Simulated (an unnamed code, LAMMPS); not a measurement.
# Site preference of a vacancy of O in glassy 74SiO2-21Na2O-5TiO2 (mol %) (117 atoms): runs compared

Aim: make a vacancy of O at several sites of glassy 74SiO2-21Na2O-5TiO2 (mol %) (117 atoms), relax each, and compare their energies.

Computed with the unnamed code: Kohn-Sham DFT, PBE, PAW (set soft_2), plane waves.

**1. The cell as built**

The cell holds 117 atoms: 29 Si, 16 Na, 2 Ti and 70 O. Its edges and angles: a = 11.716 Å, b = 11.716 Å, c = 11.716 Å, α = 90.0°, β = 90.0°, γ = 90.0°. 117 atoms (29 Si, 16 Na, 2 Ti, 70 O) placed at random at 2.42 g/cm³, melted at 4000 K for 10 ps at fixed volume with the Morse and Coulomb pair potential with partial charges (Pedone, Malavasi, Menziani, Cormack and Segre, J. Phys. Chem. B 110, 11780 (2006)). Quenched from 4000 K to 300 K at 8 K/ps and fixed volume, held 10 ps at zero pressure, then minimised at fixed cell.

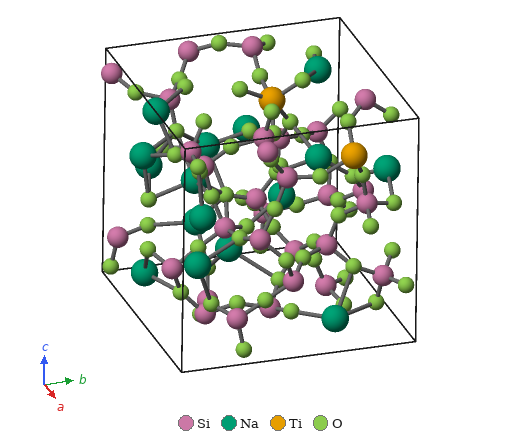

The cell as built. Some periodic images of atoms are drawn too.

Limits known from the start: The quench rate of 8 K/ps far exceeds what a furnace or splat quench reaches, so expect more defects and frozen-in strain than in a real sample. The starting topology of bonds comes from the classical model, and needn't be the one that DFT or experiment would give. The Brillouin zone is sampled at Γ only, in a cell whose shortest periodic width is 12 Å.

**2. The reference run**

The reference is a single point at the end of the relaxation.

Every defect cell starts from the geometry of this run and is relaxed in the fixed cell.

Its input, with most atom lines left out:

```yaml
crystal:
  lattice:
    - [11.7158, 0.0, 0.0]
    - [0.0, 11.7158, 0.0]
    - [0.0, 0.0, 11.7158]
  atoms:
    - { symbol: Si, position: [0.54445, 0.64052, 0.24089] }
    - { symbol: Si, position: [0.86768, 0.84019, 0.57634] }
    - { symbol: Si, position: [0.12873, 0.59272, 0.98193] }
    - { symbol: Si, position: [0.63704, 0.22989, 0.06529] }
    - { symbol: Si, position: [0.64742, 0.45643, 0.83507] }
    - { symbol: Si, position: [0.96027, 0.26097, 0.17213] }
    - { symbol: Si, position: [0.81924, 0.9298, 0.23613] }
    [... atom lines 8 to 117 left out ...]
kpoints:
  mp_grid: { grid: [1, 1, 1] }
hamiltonian:
  xc: pbe
scf:
  occupations: { method: fixed }
output:
  forces: true
  stress: true
  populations: true
  dos:
    method: { smearing: { sigma: 0.15 } }
    de: 0.1
    projected: { site_lists: { Na: [Na], O: [O], Si: [Si], Ti: [Ti] } }
  eigenvalues: true
  write_density: true
  write_potential: true
  volumetric_format: npy
  elf: true
```

| Property | Result |
| --- | --- |
| free energy per atom | -744.1630 eV/atom |
| r.m.s. force component | 0.0129 eV/Å |
| pressure | 0.2021 GPa |

Filled and empty levels are parted by 2.68 eV (at Γ alone); a semilocal functional tends to put such gaps too low. In a disordered cell it changes from sample to sample, and tail or defect levels can set it.

**3. The runs**

Each row is one run, on 4 threads of Arm Neoverse V1, shared host. The free energy is the program's total, comparable only between runs with the same functional, potentials and atoms.

```csv
run,atoms,outcome,"ionic steps, all passes",free energy (eV),time,host memory (GiB)
Single point at the start,117,converged,-,-87061.312,19 s,2.1
Relaxation,117,converged,22,-87067.066,5.7 min,2.1
Single point at the relaxed geometry,117,converged,-,-87067.066,35 s,2.3
"Vacancy of O, site O50",116,converged,9,-86497.034,7.7 min,3.9
"Vacancy of O, site O58",116,converged,5,-86496.710,4.4 min,3.9
"Vacancy of O, site O99",116,converged,14,-86497.696,12 min,3.9
"Vacancy of O, site O77",116,cut at the time limit,31,-86497.213,27 min,3.9
```

In some runs the program notes that the exchange-correlation potential is rough where the density is thin and starting moments were not kept.

The surroundings of site O99, the cheapest one, after relaxation: 13 atoms, nearest first, with positions taken from that point. Atoms keep their numbers of the cell before the removal, where the removed atom was number 99.

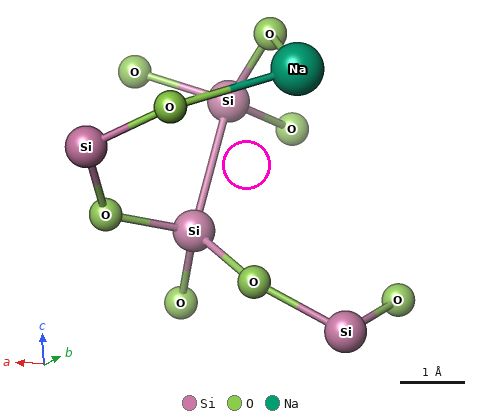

The atoms of the table, within 3.4 Å (arrows a, b, c point along x, y, z); some may hide others. A ring marks the centre wherever it is empty.

```csv
atom,x,y,z,distance (Å),bonds
Si15,0.72,-0.48,-1.00,1.33,4
Si20,-0.10,-0.70,1.19,1.38,4
O112,-0.18,0.67,1.98,2.10,3
O93,0.35,0.76,-2.08,2.24,3
O100,-1.61,-1.45,1.00,2.38,3
O83,2.36,-0.32,-0.88,2.54,4
O82,0.31,-1.82,-1.84,2.61,2
O75,0.93,-1.85,1.85,2.78,2
Na31,0.37,2.58,0.96,2.78,4
O53,-2.27,0.63,-2.17,3.20,3
O60,2.43,2.17,0.31,3.27,4
Si17,-0.96,1.30,-2.91,3.33,4
Si21,3.29,0.89,-0.11,3.41,4
```

The column of bonds counts only the pairs O-Si within 2.12 Å, O-Na within 2.93 Å, O-Ti within 2.64 Å, Si-Si within 2.51 Å; other neighbours, such as metal atoms beside each other in a compound, aren't counted, and periodic images can show an atom twice.

**4. The sites compared**

All these cells hold the same atoms, so their energies can be compared with no chemical potential.

```csv
site,neighbours,mean distance (Å),atoms within 6 Å,energy over the best site (eV),before relaxation (eV),gain on relaxing (eV)
O99,NaSi2,1.95,65,0.00,0.22,1.44
O77 *,Si2,1.63,65,0.48,0.43,1.18
O50,Si2,1.68,66,0.66,0.07,0.63
O58,Na4Si,2.29,68,0.99,0.00,0.24
```

* The relaxation didn't finish, so this cell's energy would fall further, and differences against it can move either way. Neighbours are those of the relaxed host within 2.12 Å (O-Si), 2.88 Å (O-Na), 2.64 Å (O-Ti); other pairs aren't counted.

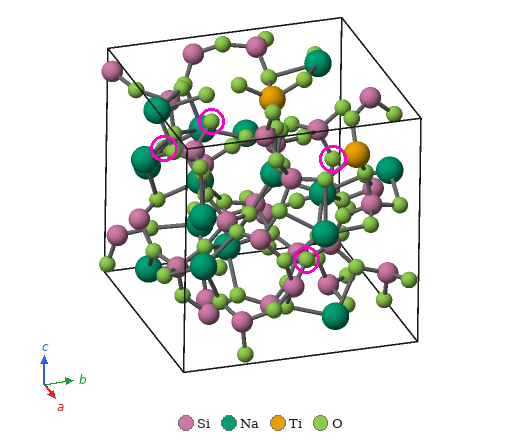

The relaxed cell with the tried sites ringed. Bonds to atoms that aren't drawn are left out. Some periodic images of atoms are drawn too.

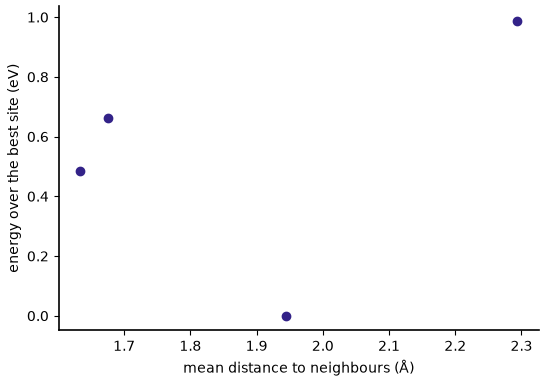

Site energy against the site's surroundings.

**5. Findings**

The cheapest site is O99 (3 neighbours, NaSi2); the dearest, O58 (5 neighbours, Na4Si), costs 0.99 eV more. By coordination the energies over the best site are 0.48 to 0.66 eV with 2 neighbours, 0.00 eV with 3 neighbours and 0.99 eV with 5 neighbours. Relaxation changes the order: the best site before relaxing was O58.

Caveats: Defects are neutral and interact with their images. The reference ran with fixed occupations, but 4 of the 4 defect cells with fermi-dirac smearing of 0.025 eV, spin polarised. In a disordered cell the relaxation can also rearrange atoms far from the site. In the spin-polarised runs the search for a state of lower energy was switched off. Only 4 of the 70 O sites were tried; unless symmetry makes the others alike to these, a cheaper one may exist.

The DFT runs together took 58 min of wall time.

[Logs are printed without paths, hosts, clocks, repeated set-up lines and the standing remarks that a program may print on its own settings, such as how far it seeks lower states.]

[Hosts, paths, dates, database ids (printed as entryN), source tags and the programs' standing remarks are cut or masked in the printed files.]
